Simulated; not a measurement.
# Magnetic state of EuGa2 from several starts

Does EuGa2 prefer parallel or opposed moments?

Main program and level: unnamed code; PBE with U = 4.8 eV on Eu f; plane-wave spin-polarised DFT, collinear, default PAW files, self-consistent single point.

## (1) The starting structure

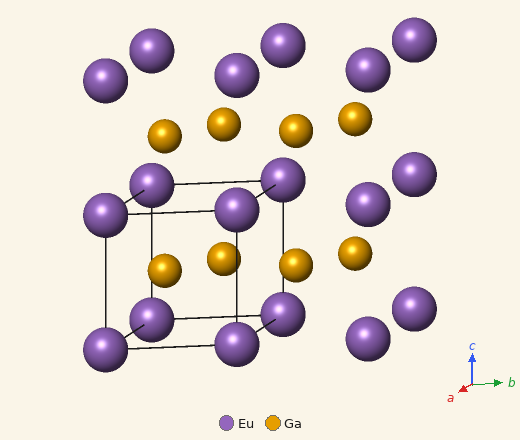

The starting structure, seen slightly off an axis (europium purple, gallium orange). 1×2×2 cells are drawn. Some periodic images of atoms are drawn too.

## (2) Start 1: ferro +

The first start has every moment pointing the same way.

Input file input.yaml:

```yaml
crystal:
  lattice:
    - [4.345, 0.0, 0.0]
    - [-2.1725, 3.7628803794, 0.0]
    - [0.0, 0.0, 4.52]
  atoms:
    - { symbol: Eu, position: [0.0, 0.0, 0.0], spin: 7.0 }
    - { symbol: Ga, position: [0.3333333333, 0.6666666667, 0.5] }
    - { symbol: Ga, position: [0.6666666667, 0.3333333333, 0.5] }
magnetization:
  spin_polarized: true
kpoints:
  mp_grid: { grid: [12, 12, 10] }
hamiltonian:
  xc: pbe
  hubbard: { sites: [{ species: Eu, l: f, u_eff: 4.8 }] }
scf:
  occupations: { method: fermi_dirac, width: 0.05 }
checkpoint:
  write: ground.run
  compress: false
  write_wavefunctions: false
  write_every: 100000
```

On the command line:

```bash
$ dft run input.yaml --threads 2 --pin off --max-ram 5120MiB --backend cpu --events-out ev --progress --plain --runs-dir out
```

Numbers of over 12 decimals in the logs are rounded to 6 here.

What it wrote:

```text
Eu: projections on atomic orbitals take those of the free atom [Kr 4d10] 4f7 5s2 5p6 5d0 6s2, of charge +0.00 (hamiltonian.pseudopotentials.projection_atoms); the dataset's partial waves leave at most 1.0e-3 of an orbital's norm unspanned inside its sphere
Ga: projections on atomic orbitals take those of the free atom [Ar] 3d10 4s2 4p1, of charge +0.00 (hamiltonian.pseudopotentials.projection_atoms); the dataset's partial waves leave at most 1.1e-6 of an orbital's norm unspanned inside its sphere
Engine: dft, aarch64-unknown-linux-gnu
Pseudopotentials: kind: paw
Pseudopotential: Eu, paw, valence charge 17, recommended cutoff 420 eV (normal), Eu.paw
Pseudopotential: Ga, paw, valence charge 13, recommended cutoff 420 eV (normal), Ga.paw
Functional definition: PBE
  parameter kappa = 0.804
  parameter beta = 0.066725
  exchange = pbe_x(kappa = kappa, mu = beta*pi^2/3)
  correlation = pbe_c(beta = beta)
Crystal: 3 atoms, lattice volume = 73.901 Å³
Basis set: ecut = 420 eV, 1461 PW (Γ)
Bands: 33, of which v1, the nominal top of the filled ones, is band 22 counted from 1 (21 counted from 0)
Symmetry: 24 space group operations
Space group: P6/mmm (ITA 191), of the structure as read, at distance tolerance 4.2e-5 Å
Magnetic group: BNS 191.233 (UNI 1463), of the structure as read, at distance tolerance 4.2e-5 Å
k-points: 114 of 1440
Non-local potential: Eu, projectors of the file, l = 0: 3, l = 1: 2, l = 2: 2, l = 3: 3
Non-local potential: Ga, projectors of the file, l = 0: 2, l = 1: 2, l = 2: 3, l = 3: 1
PAW form: soft (Blöchl's): semilocal exchange-correlation on the pseudo side does not see the compensation charge
PAW one-centre angular grid: Eu, 590 points (default); XC on 64 Gauss nodes
PAW one-centre angular grid: Ga, 590 points (default); XC on 64 Gauss nodes
Initial density: superposition of atomic densities (chi_scale 0.1, normalization cell)
Initial wavefunctions: pseudopotential atomic-orbital guess
Functional: x = pbe(κ = 0.804, μ = 0.219515), c = pbe(β = 0.066725)
SCF iter   1: F=—  HF=-16332.577371 eV  |F-HF|=—  |Δ(HF+E_count)|=         —  Δρ=3.95e-2 (↑3.95e-2 ↓2.82e-2)  dr2=1.19e0  dr2_m=4.42e-1  M=6.951 μB ∫|m|=7.016 μB  β_m=0.30  ethr=3.10e-3  ⟨swp⟩=5.9  Hψ=30893  notcnv=0  defer=143
preconditioner: auto → Kerker (q_TF=auto, 2.493 Å⁻¹)  [metal: Δε(μ)=0.015 eV  Ē_g=15.361 eV  σ=0.050 eV  W_gap=0.08  n_scr=20 (ndim 8)  ℏωp=27.7 eV  f_vac=0.000  D(μ)=1.48/eV (n_scr^D=8)]
spin=Collinear: Kerker preconditioning applied to the charge; magnetization (m = ρ↑ − ρ↓) channel mixes plain (no charge-response kernel on spin).
SCF iter   2: F=—  HF=-16332.761176 eV  |F-HF|=—  |Δ(HF+E_count)|=   1.84e-1  Δρ=2.68e-2 (↑2.68e-2 ↓1.97e-2)  dr2=5.68e-1  dr2_m=2.07e-1  M=7.018 μB ∫|m|=7.084 μB  β_m=0.53  ethr=2.76e-3  ⟨swp⟩=2.5  Hψ=12889  notcnv=0  defer=1
SCF iter   3: F=—  HF=-16333.702175 eV  |F-HF|=—  |Δ(HF+E_count)|=   9.41e-1  Δρ=1.35e-2 (↑1.35e-2 ↓5.89e-3)  dr2=2.05e-1  dr2_m=2.62e-2  M=7.188 μB ∫|m|=7.247 μB  β_m=0.65  ethr=1.32e-3  ⟨swp⟩=3.0  Hψ=17303  notcnv=0
SCF iter   4: F=—  HF=-16333.869480 eV  |F-HF|=—  |Δ(HF+E_count)|=   1.67e-1  Δρ=2.72e-3 (↑2.72e-3 ↓2.53e-3)  dr2=2.61e-2  dr2_m=1.33e-3  M=7.275 μB ∫|m|=7.326 μB  β_m=0.78  ethr=4.76e-4  ⟨swp⟩=3.4  Hψ=18531  notcnv=0
SCF iter   5: F=—  HF=-16333.866864 eV  |F-HF|=—  |Δ(HF+E_count)|=   2.62e-3  Δρ=1.17e-3 (↑1.17e-3 ↓1.03e-3)  dr2=4.49e-3  dr2_m=1.24e-4  M=7.271 μB ∫|m|=7.320 μB  β_m=0.89  ethr=6.06e-5  ⟨swp⟩=2.9  Hψ=14125  notcnv=0  defer=1
SCF iter   6: F=—  HF=-16333.870305 eV  |F-HF|=—  |Δ(HF+E_count)|=   3.44e-3  Δρ=8.42e-4 (↑8.42e-4 ↓5.11e-4)  dr2=1.26e-3  dr2_m=7.18e-5  M=7.264 μB ∫|m|=7.315 μB  β_m=0.76  ethr=1.04e-5  ⟨swp⟩=2.1  Hψ=13860  notcnv=0
SCF iter   7: F=—  HF=-16333.870182 eV  |F-HF|=—  |Δ(HF+E_count)|=   1.23e-4  Δρ=5.62e-4 (↑5.62e-4 ↓2.17e-4)  dr2=5.12e-4  dr2_m=3.80e-5  M=7.263 μB ∫|m|=7.315 μB  β_m=0.78  ethr=2.93e-6  ⟨swp⟩=2.0  Hψ=10445  notcnv=0
SCF iter   8: F=—  HF=-16333.870158 eV  |F-HF|=—  |Δ(HF+E_count)|=   2.39e-5  Δρ=4.90e-4 (↑4.90e-4 ↓9.41e-5)  dr2=1.73e-4  dr2_m=3.32e-5  M=7.265 μB ∫|m|=7.318 μB  β_m=0.89  ethr=1.19e-6  ⟨swp⟩=2.5  Hψ=14509  notcnv=0
Initial density: handed on by an earlier stage of this run
iter 1 solved again at ethr=5.40e-7 eV; its pass at ethr=2.33e-6 eV (dr2=2.32e-4 eV) is discarded
SCF iter   1: F=—  HF=-16333.870180 eV  |F-HF|=—  |Δ(HF+E_count)|=         —  Δρ=3.51e-4 (↑3.51e-4 ↓9.36e-5)  dr2=1.01e-4  dr2_m=1.53e-5  M=7.263 μB ∫|m|=7.316 μB  ethr=5.40e-7  ⟨swp⟩=2.0  Hψ=50714  notcnv=0
iteration 1: the SCF starts in the orbital order of the open f shells that the search before it chose, by its bands or by converging an SCF in each of two, with that order's moments; no other order was found more than 0.2 meV higher (one found slightly lower counts as degenerate)
preconditioner: auto → Kerker (q_TF=auto, 2.493 Å⁻¹)  [metal: Δε(μ)=0.003 eV  Ē_g=16.090 eV  σ=0.050 eV  W_gap=0.02  n_scr=20 (ndim 8)  ℏωp=27.7 eV  f_vac=0.000  D(μ)=2.12/eV (n_scr^D=20)]
spin=Collinear: Kerker preconditioning applied to the charge; magnetization (m = ρ↑ − ρ↓) channel mixes plain (no charge-response kernel on spin).
SCF iter   2: F=—  HF=-16333.870308 eV  |F-HF|=—  |Δ(HF+E_count)|=   1.27e-4  Δρ=7.44e-4 (↑7.44e-4 ↓1.09e-4)  dr2=4.42e-4  dr2_m=7.51e-5  M=7.260 μB ∫|m|=7.314 μB  β_m=0.30  ethr=2.34e-7  ⟨swp⟩=2.1  Hψ=14212  notcnv=0
SCF iter   3: F=—  HF=-16333.870163 eV  |F-HF|=—  |Δ(HF+E_count)|=   1.45e-4  Δρ=1.46e-4 (↑1.46e-4 ↓6.83e-5)  dr2=3.89e-5  dr2_m=1.22e-6  M=7.262 μB ∫|m|=7.316 μB  β_m=0.33  ethr=2.34e-7  ⟨swp⟩=2.0  Hψ=14152  notcnv=0
SCF iter   4: F=—  HF=-16333.870155 eV  |F-HF|=—  |Δ(HF+E_count)|=   8.11e-6  Δρ=4.70e-5 (↑3.46e-5 ↓4.70e-5)  dr2=9.17e-6  dr2_m=1.10e-7  M=7.263 μB ∫|m|=7.316 μB  β_m=0.66  ethr=9.05e-8  ⟨swp⟩=1.5  Hψ=8314  notcnv=0
SCF iter   5: F=—  HF=-16333.870151 eV  |F-HF|=—  |Δ(HF+E_count)|=   3.25e-6  Δρ=2.78e-5 (↑2.78e-5 ↓1.16e-5)  dr2=1.18e-6  dr2_m=1.26e-7  M=7.263 μB ∫|m|=7.316 μB  β_m=0.83  ethr=2.13e-8  ⟨swp⟩=2.0  Hψ=12081  notcnv=0
SCF iter   6: F=—  HF=-16333.870152 eV  |F-HF|=—  |Δ(HF+E_count)|=   1.92e-7  Δρ=1.17e-5 (↑1.17e-5 ↓1.15e-5)  dr2=2.91e-7  dr2_m=9.19e-10  M=7.263 μB ∫|m|=7.316 μB  β_m=0.68  ethr=2.74e-9  ⟨swp⟩=2.0  Hψ=11498  notcnv=0
SCF iter   7: F=-16333.870151 eV  HF=-16333.870151 eV  |F-HF|=1.95e-8  |Δ(HF+E_count)|=   3.24e-7  Δρ=5.05e-6 (↑5.05e-6 ↓2.99e-6)  dr2=5.72e-8  dr2_m=5.64e-9  M=7.263 μB ∫|m|=7.316 μB  ethr=2.33e-10  ⟨swp⟩=4.5  Hψ=24644  notcnv=0
SCF 1 converged in 7 iterations: F = -16333.870151 eV  dr2 = 5.72e-8
  greatest PAW one-centre occupation: 1.000 electrons in one spin orbital (limit 2), on the Eu atom at site 0 (counted from 0), in its partial waves of l = 0
SCF converged after 15 iterations (8 of them in the search for the orbital order of the open f shells)
Magnetization: 7.2631 μB (25.1316 up, 17.8684 down)
Absolute magnetization: 7.3145 μB (∫|ρ↑−ρ↓|, with the PAW one-centre terms)
Spin contamination: 0.0247 ħ² per cell (⟨S²⟩ above its minimum at these occupations)
Per-site moments (μB) at R_I (Å): [(6.961709, 1.392797), (0.000947772, 1.034792), (0.000947772, 1.034792)]
Free energy (F): -16333.870151 eV
Harris-Foulkes:  -16333.870151 eV  (|F-HF|=1.95e-8)
Internal energy: -16333.853035 eV  (E = F + TS)
E sigma→0 (E₀):  -16333.861593 eV
Entropy (-TS):   -0.017117 eV (-5.706 meV/atom)
Fermi energy:    9.642162 eV
--- Per-component energies (eV) ---
  E_band       = -94.415638
  E_kinetic    = 582.408491
  E_local      = -5823.670038  (includes V_loc(G=0)·N_el)
  E_nonlocal   = 1322.778123
  E_hartree    = 2599.719330
  E_xc         = -315.916718
  E_vxc        = -319.400531  (∫ρ·V_xc dr)
  E_hubbard    = 0.136482  (on-site DFT+U / exact-exchange correction)
  E_vhub       = -16.429077  (the Hubbard potential's part of the band-sum identity)
  E_paw        = -10363.130831  (= ΣΔE_a)
  E_vpaw       = -1039.548851  (= ΣTr[D̂ρ^β])
  E_aug_tail   = -0.000249  (compensation charges beyond the density's cutoff)
  E_ewald      = -4336.177625
  E_smearing   = -0.017117  (= −TS)
  E_closure    = 0.000000  (closes the sum)
  Σ components = -16333.870151   (vs F -16333.870151, Δ=0.00e0)
--- Band table (eV; the first three rows and the last of 228) ---
  k-point 0 ↑: bands = [... 18 lower, 8.2601, 8.3024, 8.3024, 8.3456, 9.4553, 9.4553, 9.7098, 9.8913, ... 7 higher]
  k-point 1 ↑: bands = [... 18 lower, 8.2661, 8.2830, 8.2830, 8.3456, 8.8802, 9.5420, 9.5420, 10.7345, ... 7 higher]
  k-point 2 ↑: bands = [... 18 lower, 8.2402, 8.2825, 8.2825, 8.3457, 8.3969, 9.7837, 9.7837, 10.8837, ... 7 higher]
  k-point 113 ↓: bands = [... 18 lower, 9.4302, 13.3766, 14.6344, 14.6344, 15.5632, 16.4104, 16.4104, 17.0691, ... 7 higher]
Occupation matrices written to <dir>
```

It took 38 s on 2 threads of Arm Neoverse V2, shared host; peak memory 0.79 GiB.

In the SCF lines HF is the Harris–Foulkes energy and dr2 the Hartree energy of the density residual, in eV; the loop may stop once dr2 is under the threshold and the program's other checks hold. Hψ counts applications of the Hamiltonian.

Site moment by atom:

```csv
atom,site moment (μB)
Eu1,6.96
Ga2,0.00
Ga3,0.00
```

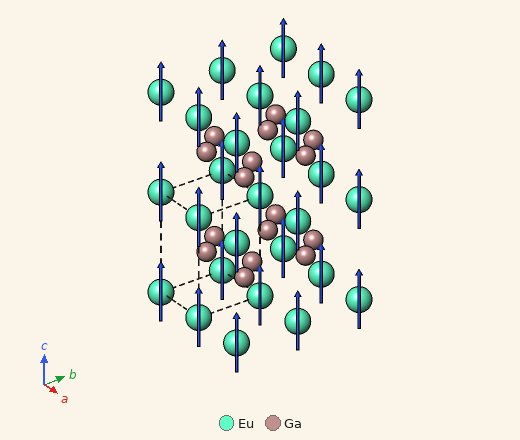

Site moment as arrows, the longest 6.96 μB. Up and down stand for the sign. Arrows give size and sign along the axis of quantisation, drawn up and down the page. 2×2×2 cells are drawn. Some periodic images of atoms are drawn too.

The run ends ferromagnetic, with moments up to 6.96 μB.

## (3) Order 2, typed as antiferro q=(0,1/2,0) +−

Wavevectors q are in fractions of the reciprocal vectors of the first cell as typed.

Now an order with opposed moments, at the same cutoff and smearing.

This order needs a doubled cell of 6 atoms.

input.yaml, the sections that differ from step 2:

```yaml
crystal:
  lattice:
    - [4.345, 0.0, 0.0]
    - [-4.345, 7.5257607588, 0.0]
    - [0.0, 0.0, 4.52]
  atoms:
    - { symbol: Eu, position: [0.0, 0.0, 0.0], spin: 7.0 }
    - { symbol: Eu, position: [0.0, 0.5, 0.0], spin: -7.0 }
    - { symbol: Ga, position: [0.3333333333, 0.3333333334, 0.5] }
    - { symbol: Ga, position: [0.3333333333, 0.8333333333, 0.5] }
    - { symbol: Ga, position: [0.6666666667, 0.1666666666, 0.5] }
    - { symbol: Ga, position: [0.6666666667, 0.6666666666, 0.5] }
kpoints:
  mp_grid: { grid: [12, 6, 10] }
output:
  write_density: true
  write_potential: true
  elf: true
  volumetric_format: npy
# magnetization, hamiltonian, scf, checkpoint: as in step 2
```

What it wrote:

```text
[...]
Crystal: 6 atoms, lattice volume = 147.801 Å³
Basis set: ecut = 420 eV, 2917 PW (Γ)
Bands: 61, of which v1, the nominal top of the filled ones, is band 43 counted from 1 (42 counted from 0)
Symmetry: 8 space group operations
[...]
k-points: 150 of 720
[...]
Starting magnetic order: antiferromagnet; a translation exchanges its spin sublattices: spin-degenerate at every k-point
[...]
SCF iter   1: F=—  HF=-32665.127771 eV  |F-HF|=—  |Δ(HF+E_count)|=         —  Δρ=3.45e-2 (↑3.45e-2 ↓3.45e-2)  dr2=2.42e0  dr2_m=8.90e-1  M=-0.000 μB ∫|m|=13.920 μB  β_m=0.30  ethr=3.10e-3  ⟨swp⟩=6.0  Hψ=70228  notcnv=0  defer=207
[...]
SCF iter   7: F=-32667.730994 eV  HF=-32667.730994 eV  |F-HF|=2.21e-9  |Δ(HF+E_count)|=   1.39e-7  Δρ=1.63e-6 (↑1.37e-6 ↓1.63e-6)  dr2=9.05e-9  dr2_m=1.77e-9  M=-0.000 μB ∫|m|=14.400 μB  ethr=1.06e-10  ⟨swp⟩=4.2  Hψ=42465  notcnv=0
SCF 1 converged in 7 iterations: F = -32667.730994 eV  dr2 = 9.05e-9
[...]
SCF converged after 16 iterations (9 of them in the search for the orbital order of the open f shells)
Magnetization: -0.0000 μB (43.0000 up, 43.0000 down)
Absolute magnetization: 14.4037 μB (∫|ρ↑−ρ↓|, with the PAW one-centre terms)
[...]
Per-site moments (μB) at R_I (Å): [(6.944566, 1.392797), (-6.944568, 1.392797), (-0.00505671, 1.034792), (0.00505662, 1.034792), (0.00505662, 1.034792), (-0.00505671, 1.034792)]
Free energy (F): -32667.730994 eV
[...]
Internal energy: -32667.696783 eV  (E = F + TS)
E sigma→0 (E₀):  -32667.713888 eV
Entropy (-TS):   -0.034210 eV (-5.702 meV/atom)
Fermi energy:    9.624460 eV
[...]
--- Band table (eV; the first three rows and the last of 300) ---
  k-point 0 ↑: bands = [... 39 lower, 9.4240, 9.5167, 9.5643, 9.7001, 9.7393, 10.2219, 10.6906, 12.8321, ... 14 higher]
  k-point 1 ↑: bands = [... 39 lower, 9.0359, 9.3794, 9.5896, 9.6374, 9.8388, 10.7268, 10.9513, 11.9370, ... 14 higher]
  k-point 2 ↑: bands = [... 39 lower, 8.8390, 9.2739, 9.7345, 9.8447, 9.9863, 10.8304, 11.1304, 11.8103, ... 14 higher]
  k-point 149 ↓: bands = [... 39 lower, 8.3662, 8.3743, 8.4189, 8.4768, 9.4888, 9.6931, 12.9557, 13.4431, ... 14 higher]
Occupation matrices written to <dir>
```

Wall time 4 min (2 threads); peak memory 2.1 GiB; 7.9 min of CPU time.

Site moment by atom:

```
atom  site moment (μB)
 Eu1              6.94
 Eu2             -6.94
 Ga3             -0.01
 Ga4              0.01
 Ga5              0.01
 Ga6             -0.01
```

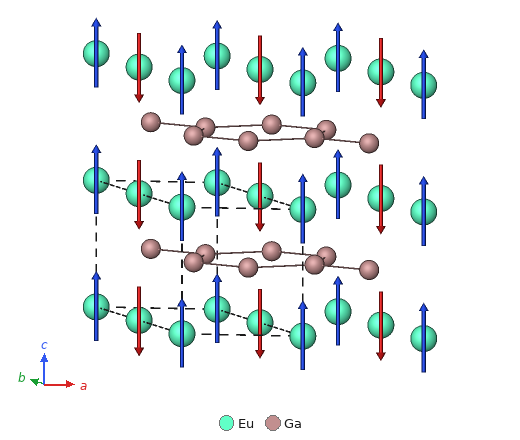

Site moment as arrows, the longest 6.94 μB. Up and down stand for the sign. Arrows give size and sign along the axis of quantisation, drawn up and down the page. The two directions have two colours. 2×1×2 cells are drawn. Some periodic images of atoms are drawn too.

The run ends antiferromagnetic, with moments up to 6.94 μB, 1.55 meV an atom above the first run in free energy.

(Continued in part 2 of 2.)

[Logs and program files are shortened in this print: banners, set-up blocks, solver, clock and traceback lines can be left out without a mark of their own.]

[Logs are printed without paths, hosts, clocks, repeated set-up lines and the standing remarks that a program may print on its own settings, such as how far it seeks lower states.]

[Hosts, paths, dates, database ids (printed as entryN), source tags and the programs' standing remarks are cut or masked in the printed files.]

[Where a cell is said to come from a database of computed structures, the database is the Materials Project.]
